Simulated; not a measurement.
Molecular dynamics of CH₅NO₃W

- system: CH₅NO₃W
- method: UKS r2SCAN/def2-SVP

The geometry comes from this level: PBE0-D4/def2-TZVP. Figures and captions count atoms from 1; the log counts them from 0 in places.

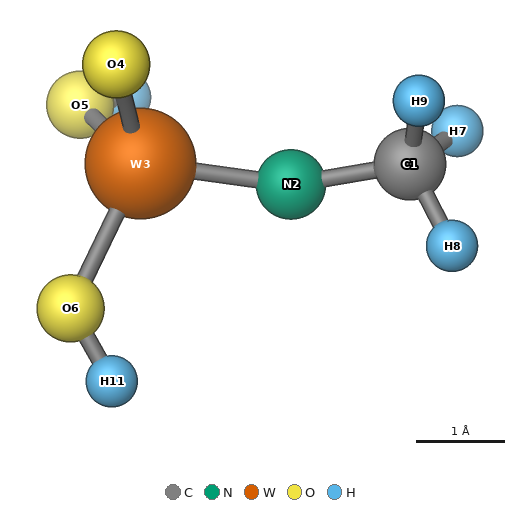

*The input geometry (ball-and-stick view, seen at a tilt; atoms are numbered from 1 in the order of the input). Sticks mark near contacts.*

Bond lengths as drawn: C–H 1.09 to 1.10 Å, C–N 1.42 Å, H–O 0.96 Å, N–W 1.75 Å and O–W 1.71 to 1.90 Å.

## Input file
```yaml
crystal:
  periodic: [false, false, false]
  atoms:
    - {symbol: C, position_ang: [0.363716, -1.726156, -0.791131]}
    - {symbol: N, position_ang: [0.086792, -0.393082, -0.387857]}
    - {symbol: W, position_ang: [-0.190434, 0.866444, 0.790531]}
    - {symbol: O, position_ang: [-0.085858, 0.191766, 2.358698]}
    - {symbol: O, position_ang: [1.144337, 2.197336, 0.583016]}
    - {symbol: O, position_ang: [-1.927367, 1.578454, 0.521731]}
    - {symbol: H, position_ang: [1.283568, -1.759934, -1.384006]}
    - {symbol: H, position_ang: [-0.446683, -2.108562, -1.420248]}
    - {symbol: H, position_ang: [0.480279, -2.393999, 0.069442]}
    - {symbol: H, position_ang: [1.787310, 2.205378, -0.127411]}
    - {symbol: H, position_ang: [-2.495671, 1.342364, -0.212774]}
basis:
  gaussian: {orbitals: def2-SVP}
magnetization: {spin_polarized: true, initial_magnetization: 0}
hamiltonian: {xc: {name: r2SCAN}}
md: {timestep: 0.5 fs, n_steps: 20, ensemble: nve, temperature: 1000, initial_velocities: maxwell_boltzmann, seed: 164}
```

Machine: 4 threads of Arm Neoverse V2, 23 GiB of memory available, shared host.

Command:
```bash
dft run in.yaml --threads 4 --pin off --events-out ev --progress --plain --max-ram 11315MiB
```

## Log
```
Functional definition: r2SCAN
  name "r2SCAN"
  cite "Furness, Kaplan, Ning, Perdew & Sun, J. Phys. Chem. Lett. 11, 8208 (2020) doi:10.1021/acs.jpclett.0c02405"
  cite "Furness, Kaplan, Ning, Perdew & Sun, J. Phys. Chem. Lett. 11, 9248 (2020) doi:10.1021/acs.jpclett.0c03077"
  parent r2scan
  parameter k0 = 0.174
  parameter k1 = 0.065
  parameter a1 = 4.9479
  exchange = r2scan_x(k0 = k0, k1 = k1, a1 = a1)
  correlation = r2scan_c
1356 factors; their error is unknown
mean field evaluation 1: about -10545.6156 eV, gradient 8.0e1 eV
mean field evaluation 2: about -10341.5526 eV, gradient 2.2e2 eV
mean field evaluation 4: about -10567.6241 eV, gradient 2.4e1 eV
mean field evaluation 8: about -10569.6781 eV, gradient 5.6e-1 eV
mean field evaluation 16: about -10569.6289 eV, gradient 1.4e-3 eV
mean field -10569.62886261 eV, -388.4266963491 hartree, gradient 2.9e-5 eV, S^2 0.000000; 0 other end points of the search recorded, 0 dependent functions left out
the calculation of the forces begins
reference -10569.62889647 eV, -388.4266975934 hartree; 28, 28 occupied and 99, 99 virtual orbitals, 1356 factors
md step     0: t =     0.00 fs  T =  1000.0 K  F+E_penalty+E_count = -10569.62886261 eV  E_kin = 1.163340 eV  conserved = -10568.46552262 eV  (38 SCF iters)
these checks for a lower state are left out or cut short: starts, cluster_reference, orbital_swaps, neighbouring_geometries, increment
1356 factors; their error is unknown
mean field -10569.61826108 eV, -388.4263067501 hartree, gradient 2.2e-5 eV, S^2 0.000000; 0 other end points of the search recorded, 0 dependent functions left out
[... from here on the field's lines of each further geometry are left out, up to the last ...]
md step     1: t =     0.50 fs  T =   991.3 K  F+E_penalty+E_count = -10569.61826108 eV  E_kin = 1.153230 eV  conserved = -10568.46503069 eV  (38 SCF iters)
md step     2: t =     1.00 fs  T =   956.2 K  F+E_penalty+E_count = -10569.57641271 eV  E_kin = 1.112403 eV  conserved = -10568.46401005 eV  (38 SCF iters)
md step     3: t =     1.50 fs  T =   907.3 K  F+E_penalty+E_count = -10569.51845095 eV  E_kin = 1.055496 eV  conserved = -10568.46295500 eV  (38 SCF iters)
md step     4: t =     2.00 fs  T =   858.2 K  F+E_penalty+E_count = -10569.46057772 eV  E_kin = 0.998359 eV  conserved = -10568.46221859 eV  (37 SCF iters)
md step     5: t =     2.50 fs  T =   818.7 K  F+E_penalty+E_count = -10569.41438334 eV  E_kin = 0.952426 eV  conserved = -10568.46195745 eV  (38 SCF iters)
md step     6: t =     3.00 fs  T =   792.5 K  F+E_penalty+E_count = -10569.38415943 eV  E_kin = 0.922000 eV  conserved = -10568.46215929 eV  (38 SCF iters)
md step     7: t =     3.50 fs  T =   777.2 K  F+E_penalty+E_count = -10569.36690446 eV  E_kin = 0.904199 eV  conserved = -10568.46270510 eV  (38 SCF iters)
md step     8: t =     4.00 fs  T =   765.7 K  F+E_penalty+E_count = -10569.35415471 eV  E_kin = 0.890739 eV  conserved = -10568.46341540 eV  (38 SCF iters)
md step     9: t =     4.50 fs  T =   748.6 K  F+E_penalty+E_count = -10569.33496845 eV  E_kin = 0.870925 eV  conserved = -10568.46404329 eV  (38 SCF iters)
md step    10: t =     5.00 fs  T =   718.5 K  F+E_penalty+E_count = -10569.30006049 eV  E_kin = 0.835808 eV  conserved = -10568.46425210 eV  (38 SCF iters)
md step    11: t =     5.50 fs  T =   673.4 K  F+E_penalty+E_count = -10569.24710081 eV  E_kin = 0.783376 eV  conserved = -10568.46372432 eV  (38 SCF iters)
md step    12: t =     6.00 fs  T =   621.2 K  F+E_penalty+E_count = -10569.18520088 eV  E_kin = 0.722706 eV  conserved = -10568.46249496 eV  (39 SCF iters)
md step    13: t =     6.50 fs  T =   578.0 K  F+E_penalty+E_count = -10569.13366635 eV  E_kin = 0.672428 eV  conserved = -10568.46123849 eV  (39 SCF iters)
md step    14: t =     7.00 fs  T =   559.3 K  F+E_penalty+E_count = -10569.11156786 eV  E_kin = 0.650682 eV  conserved = -10568.46088577 eV  (40 SCF iters)
md step    15: t =     7.50 fs  T =   569.5 K  F+E_penalty+E_count = -10569.12420994 eV  E_kin = 0.662524 eV  conserved = -10568.46168584 eV  (39 SCF iters)
md step    16: t =     8.00 fs  T =   598.8 K  F+E_penalty+E_count = -10569.15954921 eV  E_kin = 0.696613 eV  conserved = -10568.46293656 eV  (39 SCF iters)
md step    17: t =     8.50 fs  T =   631.3 K  F+E_penalty+E_count = -10569.19819498 eV  E_kin = 0.734400 eV  conserved = -10568.46379458 eV  (40 SCF iters)
md step    18: t =     9.00 fs  T =   655.0 K  F+E_penalty+E_count = -10569.22597893 eV  E_kin = 0.761990 eV  conserved = -10568.46398855 eV  (39 SCF iters)
md step    19: t =     9.50 fs  T =   666.2 K  F+E_penalty+E_count = -10569.23870691 eV  E_kin = 0.774967 eV  conserved = -10568.46373947 eV  (40 SCF iters)
the calculation of the forces begins
reference -10569.23948999 eV, -388.4123871692 hartree; 28, 28 occupied and 99, 99 virtual orbitals, 1356 factors
1356 factors; their error is unknown
mean field evaluation 192: about -10568.8744 eV, gradient 9.9e0 eV
mean field -10569.23945615 eV, -388.4123859259 hartree, gradient 2.4e-5 eV, S^2 0.000000; 1 other end points of the search recorded, 0 dependent functions left out
the calculation of the forces begins
reference -10569.23948999 eV, -388.4123871692 hartree; 28, 28 occupied and 99, 99 virtual orbitals, 1356 factors
md step    20: t =    10.00 fs  T =   667.1 K  F+E_penalty+E_count = -10569.23945615 eV  E_kin = 0.776101 eV  conserved = -10568.46335565 eV  (39 SCF iters)
```

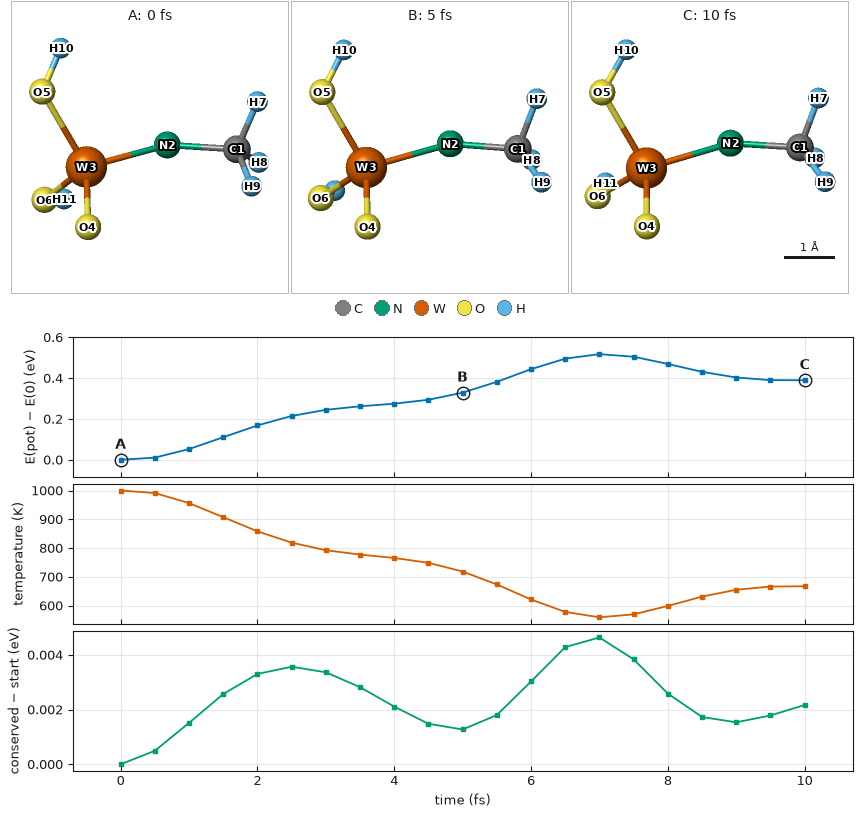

*Frames of the molecular dynamics (ball-and-stick, seen at a tilt) above the curves, on which the letters mark them.*

The trajectory kept here has 21 frames over 10 fs. The temperature starts at 1000 K, ranges from 559 to 1000 K and averages 631 K over the second half. The potential energy ends 0.389 eV above its first value. The conserved quantity stays within 0.0046 eV. After an unweighted best fit of the last frame on the first, the root-mean-square displacement is 0.17 Å, and H11 has moved furthest (0.36 Å).

```
Total energy: -10569.23948999 eV, -388.4123871692 hartree
Atom 0 at     0.418941    -1.767338    -0.835965 Å, force    -0.365895     0.026383    -0.646191 eV/Å
Atom 1 at     0.159533    -0.442713    -0.411549 Å, force    -0.425321     1.657991     2.233057 eV/Å
Atom 2 at    -0.197808     0.855064     0.802559 Å, force    -1.536851    -1.005817    -1.270379 eV/Å
Atom 3 at    -0.016532     0.211081     2.398753 Å, force    -0.251634     0.222364    -0.526899 eV/Å
Atom 4 at     1.068829     2.208714     0.528120 Å, force     2.069184     0.014176    -1.243144 eV/Å
Atom 5 at    -1.956464     1.734133     0.483756 Å, force     1.646044    -0.970192     0.675263 eV/Å
Atom 6 at     1.281141    -1.732256    -1.501853 Å, force     0.505816    -0.169894    -0.321170 eV/Å
Atom 7 at    -0.437319    -1.992882    -1.493753 Å, force     0.025276    -0.672071    -0.000166 eV/Å
Atom 8 at     0.598087    -2.599385    -0.106972 Å, force    -0.295422     0.707557     0.112468 eV/Å
Atom 9 at     1.834632     2.089199    -0.115359 Å, force    -1.372138     0.338944     1.165875 eV/Å
Atom 10 at    -2.431713     1.818271    -0.348896 Å, force     0.000941    -0.149443    -0.178713 eV/Å
Dipole moment:     0.168513    -0.113454    -0.902231 e Å
```

## Trajectory as extended XYZ (Å, eV, eV/Å), 9 of the 21 frames kept, from step=0 to step=20
```
11
Properties=species:S:1:pos:R:3:forces:R:3 step=0 time_fs=0.0 energy=-10569.62886 temperature=1000.0
C     0.3637   -1.7262   -0.7911   -0.0387   0.1865   0.0605
N     0.0868   -0.3931   -0.3879    0.0787  -0.3455  -0.4309
W    -0.1904    0.8664    0.7905   -0.1536   0.7489   0.0072
O    -0.0859    0.1918    2.3587    0.0642  -0.3845   0.6808
O     1.1443    2.1973    0.5830    0.0041   0.1138   0.1744
O    -1.9274    1.5785    0.5217   -0.0533   0.1016   0.1731
H     1.2836   -1.7599   -1.3840    0.2617  -0.0481  -0.1769
H    -0.4467   -2.1086   -1.4202   -0.2156  -0.1438  -0.1867
H     0.4803   -2.3940    0.0694    0.0441  -0.2439   0.2366
H     1.7873    2.2054   -0.1274    0.2917   0.0655  -0.2635
H    -2.4957    1.3424   -0.2128   -0.2834  -0.0505  -0.2746
11
Properties=species:S:1:pos:R:3:forces:R:3 step=2 time_fs=1.0 energy=-10569.57641 temperature=956.2
C     0.3674   -1.7300   -0.7905    0.5231   0.6394  -0.9170
N     0.0948   -0.4043   -0.3959   -0.0389   0.5551   0.4024
W    -0.1910    0.8655    0.7920   -0.3729   0.2025  -0.4476
O    -0.0788    0.1940    2.3621    0.0358  -0.3116   0.5915
O     1.1341    2.1979    0.5793    1.3394   0.1830  -1.1545
O    -1.9316    1.5951    0.5179    0.1590  -0.0385   0.1835
H     1.2986   -1.7490   -1.3930   -0.1583  -0.0970  -0.0466
H    -0.4528   -2.0608   -1.4209   -0.3286  -0.4936  -0.3952
H     0.5054   -2.4124    0.0268    0.0058  -0.6640   0.9287
H     1.8120    2.1900   -0.1506   -0.9562   0.0680   1.0676
H    -2.4939    1.3913   -0.2328   -0.2083  -0.0434  -0.2128
11
Properties=species:S:1:pos:R:3:forces:R:3 step=5 time_fs=2.5 energy=-10569.41438 temperature=818.7
C     0.3738   -1.7348   -0.7910    0.9038   0.6523  -1.8501
N     0.1068   -0.4202   -0.4074   -0.1888   1.7614   1.5261
W    -0.1918    0.8640    0.7941   -0.6681  -0.4812  -0.9697
O    -0.0682    0.1970    2.3679   -0.0101  -0.1938   0.4074
O     1.1204    2.1988    0.5724    2.1970   0.1919  -1.8881
O    -1.9378    1.6200    0.5124    0.2423  -0.2927  -0.0958
H     1.3174   -1.7344   -1.4069   -0.6077  -0.1693   0.0774
H    -0.4676   -1.9986   -1.4290   -0.1560  -0.8402  -0.4126
H     0.5430   -2.4523   -0.0197   -0.1205  -0.7774   1.2355
H     1.8305    2.1683   -0.1649   -1.7046   0.1365   1.7963
H    -2.4943    1.4641   -0.2659    0.1125   0.0126   0.1736
11
Properties=species:S:1:pos:R:3:forces:R:3 step=8 time_fs=4.0 energy=-10569.35416 temperature=765.7
C     0.3818   -1.7385   -0.7948    0.7696  -0.2084  -1.8792
N     0.1185   -0.4334   -0.4165   -0.3111   2.6489   2.3805
W    -0.1928    0.8625    0.7961   -0.9213  -0.9450  -1.2820
O    -0.0575    0.1998    2.3742   -0.0597  -0.0764   0.1785
O     1.1095    2.2001    0.5631    1.6130   0.1816  -1.1923
O    -1.9436    1.6445    0.5068    0.3565  -0.4881  -0.3234
H     1.3237   -1.7235   -1.4195   -0.6858  -0.2292   0.0475
H    -0.4852   -1.9543   -1.4455    0.3143  -1.0077  -0.1350
H     0.5778   -2.5075   -0.0411   -0.3974  -0.0574   0.6194
H     1.8144    2.1494   -0.1427   -1.0441   0.1712   1.0838
H    -2.4924    1.5371   -0.2953    0.3660   0.0106   0.5021
11
Properties=species:S:1:pos:R:3:forces:R:3 step=10 time_fs=5.0 energy=-10569.30006 temperature=718.5
C     0.3879   -1.7411   -0.7992    0.4905  -0.8505  -1.6319
N     0.1261   -0.4400   -0.4206   -0.3755   2.9970   2.7580
W    -0.1934    0.8614    0.7974   -1.0684  -1.1305  -1.3880
O    -0.0505    0.2016    2.3785   -0.0938  -0.0028   0.0160
O     1.1035    2.2011    0.5560    0.3846   0.2315   0.0379
O    -1.9472    1.6604    0.5028    0.5638  -0.5764  -0.2712
H     1.3198   -1.7189   -1.4273   -0.5316  -0.2561  -0.0562
H    -0.4938   -1.9366   -1.4585    0.6135  -1.0521   0.0829
H     0.5966   -2.5460   -0.0471   -0.5827   0.5582   0.1001
H     1.7903    2.1389   -0.1140    0.2188   0.1121  -0.1598
H    -2.4871    1.5858   -0.3094    0.3809  -0.0305   0.5123
11
Properties=species:S:1:pos:R:3:forces:R:3 step=12 time_fs=6.0 energy=-10569.18520 temperature=621.2
C     0.3944   -1.7444   -0.8049    0.1241  -1.2745  -1.3175
N     0.1334   -0.4446   -0.4228   -0.4215   3.1236   2.9683
W    -0.1942    0.8602    0.7986   -1.1994  -1.2312  -1.4336
O    -0.0435    0.2033    2.3829   -0.1280   0.0639  -0.1402
O     1.0977    2.2022    0.5488   -1.1123   0.3486   1.4547
O    -1.9505    1.6761    0.4986    0.8731  -0.6511  -0.0359
H     1.3109   -1.7167   -1.4356   -0.2483  -0.2680  -0.2108
H    -0.4967   -1.9289   -1.4707    0.7992  -1.0517   0.2485
H     0.6099   -2.5793   -0.0520   -0.6998   1.0416  -0.2833
H     1.7685    2.1293   -0.0870    1.7418  -0.0215  -1.5855
H    -2.4783    1.6343   -0.3186    0.2712  -0.0798   0.3353
11
Properties=species:S:1:pos:R:3:forces:R:3 step=15 time_fs=7.5 energy=-10569.12421 temperature=569.5
C     0.4042   -1.7512   -0.8154   -0.3944  -1.3450  -0.8377
N     0.1438   -0.4474   -0.4223   -0.4516   2.9015   2.9694
W    -0.1954    0.8584    0.8002   -1.3661  -1.2619  -1.4291
O    -0.0332    0.2061    2.3892   -0.1772   0.1448  -0.3346
O     1.0877    2.2042    0.5398   -1.3709   0.4076   1.6581
O    -1.9543    1.6987    0.4925    1.3816  -0.7748   0.4836
H     1.2942   -1.7182   -1.4525    0.2591  -0.2530  -0.4492
H    -0.4866   -1.9362   -1.4845    0.7833  -0.9732   0.3295
H     0.6172   -2.6099   -0.0649   -0.7081   1.3618  -0.5027
H     1.7684    2.1144   -0.0758    2.0360  -0.0844  -1.7837
H    -2.4607    1.7055   -0.3275    0.0083  -0.1235  -0.1037
11
Properties=species:S:1:pos:R:3:forces:R:3 step=18 time_fs=9.0 energy=-10569.22598 temperature=655.0
C     0.4134   -1.7604   -0.8274   -0.5442  -0.7329  -0.5657
N     0.1535   -0.4458   -0.4172   -0.4429   2.2566   2.6237
W    -0.1968    0.8565    0.8017   -1.4873  -1.1608  -1.3590
O    -0.0231    0.2090    2.3952   -0.2228   0.1995  -0.4669
O     1.0761    2.2068    0.5328    0.8909   0.1664  -0.2992
O    -1.9564    1.7204    0.4869    1.6610  -0.9086   0.7683
H     1.2827   -1.7251   -1.4786    0.5482  -0.2069  -0.4888
H    -0.4603   -1.9642   -1.4915    0.4102  -0.8142   0.1873
H     0.6096   -2.6120   -0.0879   -0.5194   1.1509  -0.2842
H     1.8075    2.0982   -0.0991   -0.1980   0.1802   0.2000
H    -2.4427    1.7741   -0.3383   -0.0956  -0.1303  -0.3155
11
Properties=species:S:1:pos:R:3:forces:R:3 step=20 time_fs=10.0 energy=-10569.23946 temperature=667.1
C     0.4189   -1.7673   -0.8360   -0.3659   0.0264  -0.6462
N     0.1595   -0.4427   -0.4115   -0.4253   1.6580   2.2331
W    -0.1978    0.8551    0.8026   -1.5369  -1.0058  -1.2704
O    -0.0165    0.2111    2.3988   -0.2516   0.2224  -0.5269
O     1.0688    2.2087    0.5281    2.0692   0.0142  -1.2431
O    -1.9565    1.7341    0.4838    1.6460  -0.9702   0.6753
H     1.2811   -1.7323   -1.5019    0.5058  -0.1699  -0.3212
H    -0.4373   -1.9929   -1.4938    0.0253  -0.6721  -0.0002
H     0.5981   -2.5994   -0.1070   -0.2954   0.7076   0.1125
H     1.8346    2.0892   -0.1154   -1.3721   0.3389   1.1659
H    -2.4317    1.8183   -0.3489    0.0009  -0.1494  -0.1787
```

## Results in brief

```json
{"quantity": "outcome", "value": "finished"}
{"quantity": "mean temperature over the second half", "value": "631 K"}
{"quantity": "trajectory", "value": "20 steps, 10 fs"}
{"quantity": "ensemble", "value": "nve"}
{"quantity": "temperature in the input", "value": "1000 K"}
{"quantity": "time step", "value": "0.5 fs"}
{"quantity": "potential energy (last step)", "value": "−10569.2395 eV"}
{"quantity": "SCF solution under orbital rotations (last step)", "value": "stable"}
{"quantity": "largest force (length of the vector) (last step)", "value": "2.814 eV/Å"}
{"quantity": "dipole moment (last step)", "value": "4.44 D"}
{"quantity": "wall time", "value": "2 min (CPU time 7.9 min)"}
{"quantity": "peak memory", "value": "0.31 GiB"}
```

## Remarks

So short a trajectory is not equilibrated.
